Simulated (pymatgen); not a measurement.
# Which form of CrNiP?

CrNiP is shown here in two structures: hexagonal P6̄2m with a = 5.953 Å and c = 3.505 Å, and orthorhombic Pnma with a = 5.833 Å, b = 3.527 Å and c = 6.826 Å; both cells were computed by DFT. Both are simulations from the crystal structure: Cu Kα radiation (1.5418 Å), from 5° to 60°, kinematic theory, the atoms at rest. Lines under 0.5 % of the strongest are left out.

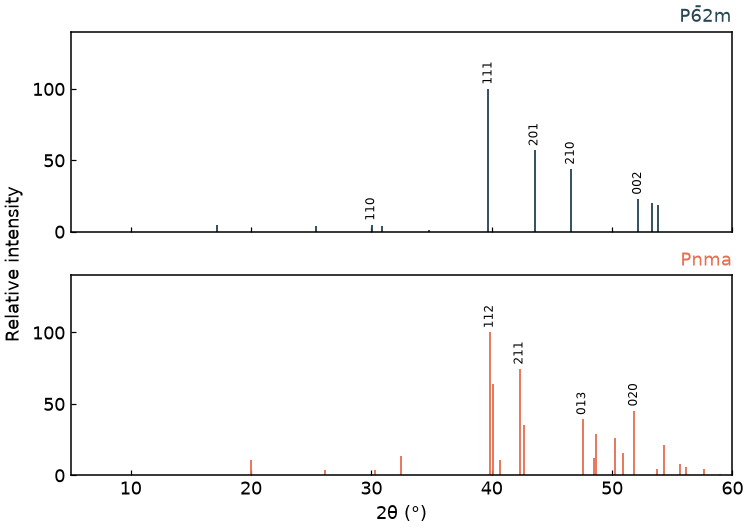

A line at 43.58° (57 %) points to P6̄2m: Pnma has none within 0.6° of it. A line at 42.34° (74 %) points to Pnma: P6̄2m has none within 0.6° of it. The P6̄2m form takes 12.0 Å³ an atom, the Pnma form 11.7 Å³. The simulation doesn't tell which of the two is stable.

Run time: 1.5 s on 1 thread of Arm Neoverse V1, shared host (pymatgen, X-ray powder pattern, CrNiP).
